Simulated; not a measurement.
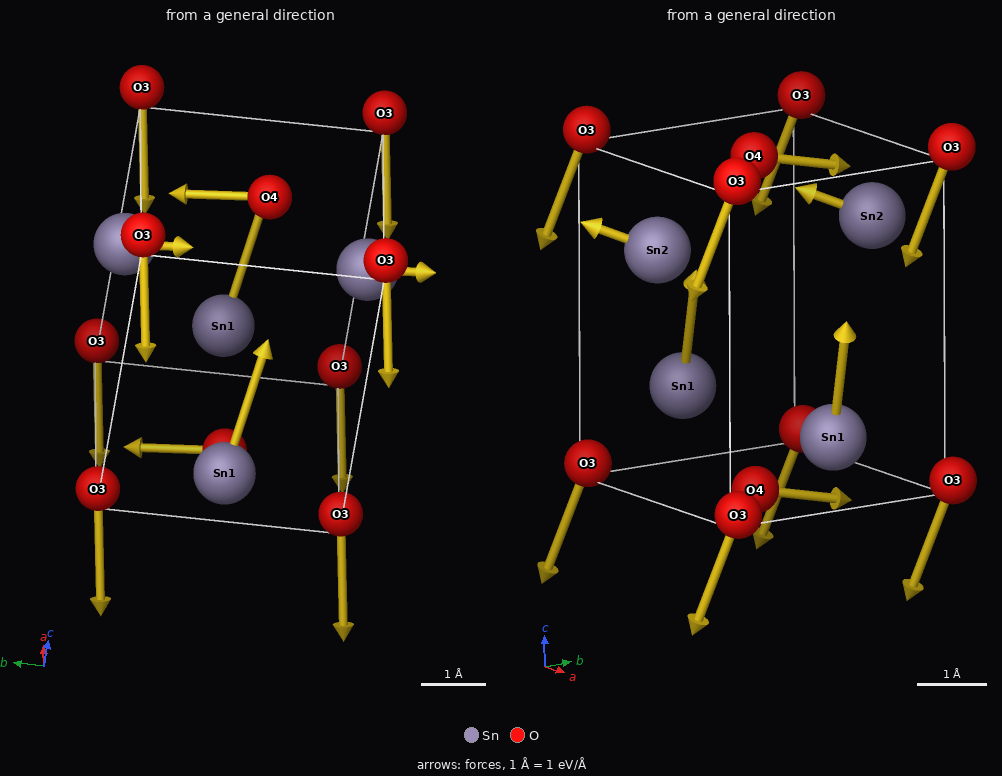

An orthographic spheres-only view of the structure, from two general directions. Lines trace the edges of the simulation cell. The arrows are the computed forces on the atoms.

System: SnO. Method used: DFT PBE, scalar-relativistic, plane waves, PAW. It ran with a kinetic-energy cutoff of 420 eV, k-point mesh 10×10×8, Gaussian smearing of 0.05 eV, no spin polarisation.

Is the structure at rest?

Answer. No. The atoms still feel forces of up to about 1.8 eV/Å, far above a usual threshold of 0.01 to 0.03 eV/Å.

What is the average force on each element?

Answer. Mean magnitudes: about Sn 1.3 eV/Å, O 1.5 eV/Å.

The starting point was a structure as deposited in the Crystallography Open Database. The cell was then strained or its atoms displaced on purpose. The program was used for an electronic-structure calculation on it.

Time and hardware: the PBE single point behind this (4 atoms in its input) took 73 s on 2 threads of Intel Xeon at 2.5 GHz (Skylake/Cascade Lake), with a peak memory of 0.8 GiB. The host was shared with other jobs. The program was a development build.
